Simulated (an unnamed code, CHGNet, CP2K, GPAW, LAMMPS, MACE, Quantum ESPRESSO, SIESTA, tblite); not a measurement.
# Liquid K2CO3 at 1190 K (102 atoms) in Quantum ESPRESSO

Wanted: Quantum ESPRESSO inputs and outputs for liquid K2CO3 at 1190 K (102 atoms), checked against a plane-wave reference.

Method: the method is named at each step, in Quantum ESPRESSO 7.5.

**1. The starting structure**

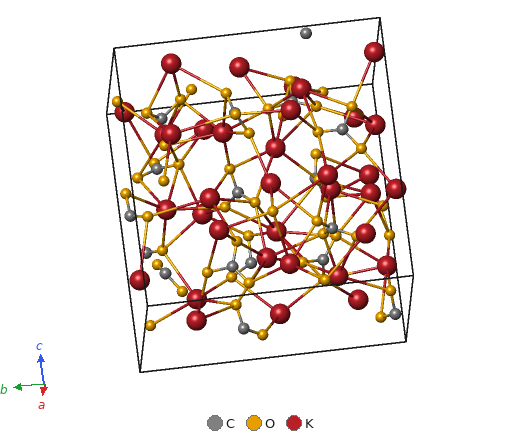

The starting structure, seen from a free direction (carbon grey, oxygen orange, potassium red). Bonds to atoms that aren't drawn are left out. Some periodic images of atoms are drawn too.

The cell holds 102 atoms: 17 C, 51 O and 34 K. Cell: a = 12.710 Å, b = 12.710 Å, c = 12.710 Å, α = 90.0°, β = 90.0°, γ = 90.0°. 34 K+, 17 CO3 2- placed at random, at 1.9 g/cm³; overlaps pushed apart, then 10 ps at 1590 K with harmonic planar carbonate ions with charges +1 on C and -1 on O; Joung-Cheatham ions (J. Phys. Chem. B 112, 9020 (2008)); charges of ions scaled by 0.8. Snapshot after 20 ps at 1190 K and fixed volume.

The yardstick, on the same geometry:

| Item | Value |
| --- | --- |
| method | Kohn-Sham DFT, PBE, PAW, plane waves (unnamed code); cutoff 420 eV, Γ point, fermi-dirac smearing of 0.05 eV; PAW set soft_2 |
| r.m.s. force component | 2.682 eV/Å |
| longest force | 12.27 eV/Å |
| pressure | 6.02 GPa |
| gap (highest filled to lowest empty level) | 1.247 eV |
| SCF cycles | 11 |
| time | 19 s on 4 threads of Intel Xeon 6975P-C (Granite Rapids), shared host |
| CPU time | 68 s |

**2. PBE, sssp-1.3.0-efficiency, 60/480 Ry**

Method: Kohn-Sham DFT, PBE, SSSP efficiency 1.3.0 pseudopotentials, plane waves.

The input, pw.in:

```
&control
  calculation = 'scf'
  pseudo_dir = './pseudo'
  outdir = './tmp'
  disk_io = 'none'
  tprnfor = .true.
  tstress = .true.
/
&system
  ibrav = 0
  nat = 102
  ntyp = 3
  ecutwfc = 60
  ecutrho = 480
  nosym = .true.
  occupations = 'smearing'
  smearing = 'fd'
  degauss = 0.003675
/
&electrons
  conv_thr = 5.1e-07
  electron_maxstep = 100
  mixing_beta = 0.4
  mixing_mode = 'plain'
  diagonalization = 'david'
/
ATOMIC_SPECIES
C 12.011 C.upf
O 15.999 O.upf
K 39.098 K.upf
CELL_PARAMETERS angstrom
12.71030 0.00000 0.00000
0.00000 12.71030 0.00000
0.00000 0.00000 12.71030
ATOMIC_POSITIONS crystal
C 0.95994 0.53823 0.35896
O 0.03901 0.48755 0.31700
O 0.92177 0.61938 0.30458
O 0.95558 0.53538 0.46294
C 0.59765 0.57473 0.54314
O 0.68409 0.62404 0.51566
O 0.54159 0.51929 0.48393
O 0.56515 0.59541 0.62902
C 0.16788 0.18241 0.63138
O 0.17042 0.12158 0.55049
O 0.17460 0.13652 0.71585
O 0.16553 0.27434 0.63170
C 0.39342 0.83450 0.80829
O 0.31839 0.89122 0.81668
O 0.44057 0.83304 0.71596
O 0.39640 0.75459 0.87397
C 0.48206 0.33777 0.83796
O 0.51838 0.33253 0.92657
O 0.45306 0.43074 0.81361
O 0.44912 0.25116 0.80134
C 0.82429 0.26718 0.62052
O 0.89092 0.23182 0.56084
O 0.72916 0.26263 0.58961
O 0.83571 0.25266 0.71559
C 0.93892 0.92360 0.43824
O 0.02867 0.87761 0.47820
O 0.85874 0.86694 0.42065
O 0.93970 0.01298 0.39920
C 0.49000 0.99105 0.47464
O 0.41537 0.93134 0.44552
O 0.53096 0.99492 0.57154
O 0.51896 0.04807 0.40939
C 0.14880 0.57469 0.73618
O 0.22054 0.52699 0.67107
O 0.04780 0.57826 0.70606
O 0.18754 0.59499 0.82525
C 0.73356 0.28256 0.28321
O 0.82126 0.28631 0.23078
O 0.72373 0.22422 0.36654
O 0.68333 0.36377 0.27036
C 0.63386 0.04732 0.01954
O 0.72367 0.09738 0.03613
O 0.62773 0.97617 0.95122
O 0.57132 0.05749 0.09509
C 0.33733 0.64579 0.19784
O 0.33756 0.61747 0.29246
O 0.32986 0.74198 0.18506
O 0.32432 0.59280 0.12501
C 0.01619 0.28053 0.97653
O 0.98579 0.18910 0.98654
O 0.98660 0.34650 0.91412
O 0.08188 0.32370 0.04178
C 0.69222 0.61291 0.04521
O 0.66587 0.69335 0.97477
O 0.67307 0.63129 0.13452
O 0.75282 0.54215 0.02811
[... 42 atom lines left out ...]
K 0.76029 0.07347 0.52202
K 0.83086 0.76433 0.21264
K 0.76971 0.44017 0.42090
K 0.50639 0.79488 0.05018
K_POINTS gamma
```

Command:

```console
$ OMP_NUM_THREADS=1 pw.x -in pw.in > output.txt
```

What it wrote:

```text
Program PWSCF
     gamma-point specific algorithms are used
     sticks:   dense  smooth     PW     G-vecs:    dense   smooth      PW
     Sum       22041   11033   2749              2461495   870327  108767
     bravais-lattice index     =            0
     lattice parameter (alat)  =      24.0190  a.u.
     unit-cell volume          =   13856.8337 (a.u.)^3
     number of atoms/cell      =          102
     number of atomic types    =            3
     number of electrons       =       680.00
     number of Kohn-Sham states=          408
     kinetic-energy cutoff     =      60.0000  Ry
     charge density cutoff     =     480.0000  Ry
     scf convergence threshold =      5.1E-07
     mixing beta               =       0.4000
     number of iterations used =            8  plain     mixing
     Exchange-correlation= SLA  PW   PBX  PBC
                           (   1   4   3   4   0   0   0)
     crystal axes: (cart. coord. in units of alat)
               a(1) = (   1.000000   0.000000   0.000000 )
               a(2) = (   0.000000   1.000000   0.000000 )
               a(3) = (   0.000000   0.000000   1.000000 )
     reciprocal axes: (cart. coord. in units 2 pi/alat)
               b(1) = (  1.000000  0.000000  0.000000 )
               b(2) = (  0.000000  1.000000  0.000000 )
               b(3) = (  0.000000  0.000000  1.000000 )
     PseudoPot. # 1 for C :
     Pseudo is Projector augmented-wave + core cor, Zval =  4.0
     PseudoPot. # 2 for O :
     Pseudo is Projector augmented-wave + core cor, Zval =  6.0
     PseudoPot. # 3 for K :
     Pseudo is Projector augmented-wave + core cor, Zval =  9.0
     atomic species   valence    mass     pseudopotential
     C                 4.00    12.01100     C ( 1.00)
     O                 6.00    15.99900     O ( 1.00)
     K                 9.00    39.09800     K ( 1.00)
     No symmetry found
   Cartesian axes
     number of k points=     1  Fermi-Dirac smearing, width (Ry)=  0.0037
                       cart. coord. in units 2pi/alat
        k(    1) = (   0.0000000   0.0000000   0.0000000), wk =   2.0000000
     Dense  grid:  1230748 G-vectors     FFT dimensions: ( 180, 180, 180)
     Smooth grid:   435164 G-vectors     FFT dimensions: ( 120, 120, 120)
     Check: negative core charge=   -0.000001
     Initial potential from superposition of free atoms
     starting charge     679.3590, renormalised to     680.0000
     Starting wfcs are  544 randomized atomic wfcs
     Self-consistent Calculation
     iteration #  1     ecut=    60.00 Ry     beta= 0.40
     total energy              =   -6280.38032369 Ry
     estimated scf accuracy    <      20.23144227 Ry
     iteration #  2     ecut=    60.00 Ry     beta= 0.40
     total energy              =   -6284.62667473 Ry
     estimated scf accuracy    <       1.18817911 Ry
     iteration #  3     ecut=    60.00 Ry     beta= 0.40
     total energy              =   -6284.68848359 Ry
     estimated scf accuracy    <       0.36442698 Ry
     iteration #  4     ecut=    60.00 Ry     beta= 0.40
     total energy              =   -6284.72762917 Ry
     estimated scf accuracy    <       0.05849452 Ry
     iteration #  5     ecut=    60.00 Ry     beta= 0.40
     total energy              =   -6284.73306893 Ry
     estimated scf accuracy    <       0.00626771 Ry
     iteration #  6     ecut=    60.00 Ry     beta= 0.40
     total energy              =   -6284.73449232 Ry
     estimated scf accuracy    <       0.00159312 Ry
     iteration #  7     ecut=    60.00 Ry     beta= 0.40
     total energy              =   -6284.73480590 Ry
     estimated scf accuracy    <       0.00015704 Ry
     iteration #  8     ecut=    60.00 Ry     beta= 0.40
     total energy              =   -6284.73483510 Ry
     estimated scf accuracy    <       0.00006322 Ry
     iteration #  9     ecut=    60.00 Ry     beta= 0.40
     total energy              =   -6284.73484802 Ry
     estimated scf accuracy    <       0.00000454 Ry
     iteration # 10     ecut=    60.00 Ry     beta= 0.40
     total energy              =   -6284.73484918 Ry
     estimated scf accuracy    <       0.00000118 Ry
     iteration # 11     ecut=    60.00 Ry     beta= 0.40
     End of self-consistent calculation
          k = 0.0000 0.0000 0.0000 ( 54384 PWs)   bands (ev):
   -28.1094 -27.6955 -27.5913 -27.4997 -27.3767 -27.0741 -27.0359 -26.9520
   -26.9474 -26.9381 -26.9016 -26.8516 -26.8438 -26.8157 -26.7679 -26.7611
   -26.7588 -26.7357 -26.6701 -26.6287 -26.6091 -26.5891 -26.5482 -26.4955
   -26.4472 -26.4126 -26.2260 -26.2050 -26.1254 -25.8811 -25.8416 -25.8093
   -25.6834 -25.6688 -20.5980 -20.3398 -20.2041 -20.0851 -19.9688 -19.9227
   -19.7376 -19.7252 -19.6430 -19.6234 -19.4349 -19.3760 -19.3595 -19.0360
   -18.9660 -18.7210 -18.1701 -17.1155 -17.0089 -16.9292 -16.8293 -16.6551
   -16.5798 -16.4848 -16.2620 -16.2581 -16.2517 -16.1822 -16.1655 -16.1005
   -15.9482 -15.8501 -15.8328 -15.8225 -15.8174 -15.6657 -15.6295 -15.5516
   -15.5132 -15.4947 -15.4859 -15.4708 -15.4158 -15.3803 -15.3169 -15.0421
   -14.9791 -14.9693 -14.9129 -14.5381 -14.4445 -11.6811 -11.5858 -11.5198
   -11.2552 -11.1579 -11.1535 -11.1511 -11.1441 -11.0617 -11.0489 -11.0000
[...]
8.0062   8.0518   8.0868   8.1484   8.1852   8.2177   8.2582   8.2971
     8.3310   8.3777   8.4226   8.4418   8.4668   8.4911   8.5859   8.6090
     8.6664   8.6885   8.6940   8.7380   8.7520   8.7919   8.8243   8.8560
     8.8806   8.9074   8.9324   9.0014   9.0225   9.0324   9.0835   9.0987
     9.1464   9.1844   9.2161   9.2274   9.2462   9.2727   9.3026   9.3585
     the Fermi energy is     4.4893 ev
!    total energy              =   -6284.73484951 Ry
     total all-electron energy =    -49920.032227 Ry
     estimated scf accuracy    <       0.00000011 Ry
     smearing contrib. (-TS)   =      -0.00000079 Ry
     internal energy E=F+TS    =   -6284.73484872 Ry
     The total energy is F=E-TS. E is the sum of the following terms:
     one-electron contribution =   -2486.84118286 Ry
     hartree contribution      =    1531.06321806 Ry
     xc contribution           =    -847.53665111 Ry
     ewald contribution        =   -2007.38348142 Ry
     one-center paw contrib.   =   -2474.03675138 Ry
     convergence has been achieved in  11 iterations
     Forces acting on atoms (cartesian axes, Ry/au):
     atom    1 type  1   force =     0.14034022    0.12500632    0.06221774
     atom    2 type  2   force =    -0.01090187   -0.04092451   -0.03733992
     atom    3 type  2   force =    -0.02722817   -0.06183537    0.01508245
     atom    4 type  2   force =    -0.05046919   -0.03039900   -0.05138312
     atom    5 type  1   force =     0.11480746    0.07083038   -0.13119380
     atom    6 type  2   force =     0.03259370   -0.01574988   -0.06251143
     atom    7 type  2   force =    -0.03612690   -0.09240581   -0.11994270
     atom    8 type  2   force =    -0.10165854    0.05383668    0.28651676
     atom    9 type  1   force =     0.03651851   -0.24207709   -0.09167504
     atom   10 type  2   force =    -0.01170766   -0.01636959   -0.09355657
     atom   11 type  2   force =     0.00681967   -0.15174389    0.27630531
     atom   12 type  2   force =    -0.01357648    0.38913993   -0.06246858
[...]
atom   98 type  3   force =     0.00159375   -0.00995944   -0.01240343
     atom   99 type  3   force =    -0.01131200    0.02029335   -0.02320636
     atom  100 type  3   force =    -0.00240892   -0.00199407    0.00863923
     atom  101 type  3   force =    -0.00321402    0.00430344    0.02983959
     atom  102 type  3   force =     0.00790160   -0.00210692    0.00086214
     Total force =     1.860049     Total SCF correction =     0.000659
     Computing stress (Cartesian axis) and pressure
          total   stress  (Ry/bohr**3)                   (kbar)     P=       60.58
   0.00031950  -0.00001164  -0.00000786           47.00       -1.71       -1.16
  -0.00001164   0.00043368   0.00009342           -1.71       63.80       13.74
  -0.00000786   0.00009342   0.00048229           -1.16       13.74       70.95
     Message from routine punch:
     Nothing written, as per user request (disk_io='none')
```

Banners, paths, timers and routine set-up lines are dropped from the logs unmarked, and long logs keep their key lines alone; longer cuts are marked.

Against the reference:

```yaml
r_m_s_force_component: 2.734 eV/Å
r_m_s_difference_of_force_components: 63.03 meV/Å
longest_difference_of_force_vectors: 286.5 meV/Å
force_difference_over_r_m_s_force: 2.35 %
slope_of_forces_against_the_reference_s: 1.019
correlation_of_force_components: 0.9999
spacing_of_highest_filled_and_lowest_empty_level: 1.244 eV
gap_difference: -0.0036 eV
pressure: 6.058 GPa
pressure_difference: 0.0383 GPa
```

Length of the force difference by element (eV/Å):

```tsv
element	atoms	mean	most
C	17	0.082	0.18
K	34	0.0029	0.0055
O	51	0.14	0.29
```

Levels nearest the highest filled one (eV from it): -1.16, -1.11, -0.90, -0.86, -0.74, -0.63, -0.60, -0.59, -0.47, -0.45, -0.34, 0.00, 1.24, 1.88, 1.98, 2.15, 2.28, 2.38, 2.59, 2.84, 2.91, 2.99, 3.02, 3.08.

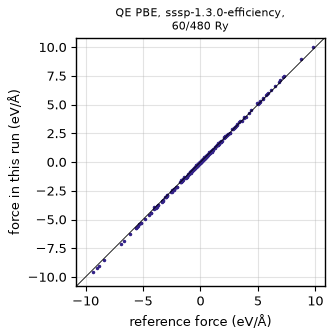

Force components against those of the reference; the line marks equality.

A closer look about O48, which bears the longest force: 9 atoms, nearest first, numbered in the order of the input, with positions taken from that point.

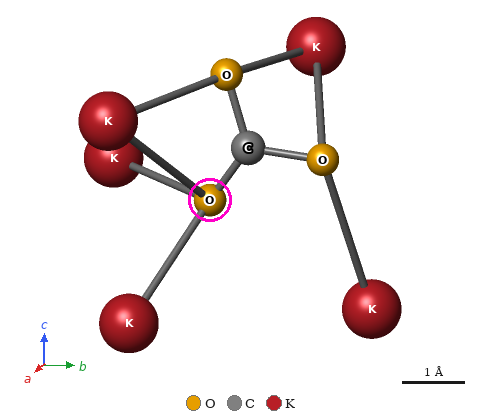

The atoms of the table, within 3.4 Å (arrows a, b, c point along x, y, z); some may hide others; the central atom is ringed.

```tsv
atom	x	y	z	distance (Å)	Fx	Fy	Fz (eV/Å)
O48	0.00	0.00	0.00	0.00	-0.23	-8.54	-9.20
C45	0.17	0.67	0.93	1.16	-0.56	5.46	5.80
O47	0.07	1.90	0.76	2.05	0.59	6.62	-1.10
O46	0.17	0.31	2.13	2.16	0.65	-2.96	4.53
K79	-1.52	-1.95	0.33	2.50	-0.48	-0.53	0.08
K70	1.75	-0.96	-1.75	2.66	0.24	0.54	0.02
K82	2.52	-1.13	1.75	3.27	0.28	-0.08	0.56
K72	-1.27	2.41	-1.95	3.35	-0.18	-0.64	0.55
K91	-2.39	1.23	2.14	3.44	-0.25	0.54	-0.06
```

Forces lie 2.4 % from the reference's.

**3. Results**

* force difference from the reference: QE PBE, sssp-1.3.0-efficiency, 60/480 Ry, 2.4 %

**Reading.** PBE on plane waves or a grid with other potentials, cutoffs or grids differs from the reference by 2.4 % (QE PBE, sssp-1.3.0-efficiency, 60/480 Ry) of the r.m.s. force; this holds the reference's own error, so differences of a few per cent don't tell which side is nearer the exact PBE result (QE's 60 Ry are 816 eV, against the reference's 420 eV). PBE gaps agree with the reference's 1.25 eV within 0.004 eV. The frame stands for 1190 K, but pressures are static and levels are smeared at 580 K. The network of bonds at the start is that of the classical potential that made the cell, and needn't be the one that DFT or experiment would give. The electronic-structure runs sample only Γ, in a cell whose shortest periodic width is 13 Å.

[Also dropped from logs without a mark: logging warnings of Python, and SIESTA's first energy breakdown and zero terms.]

[Logs are printed without paths, hosts, clocks, repeated set-up lines and the standing remarks that a program may print on its own settings, such as how far it seeks lower states.]

[Hosts, paths, dates, database ids (printed as entryN), source tags and the programs' standing remarks are cut or masked in the printed files.]
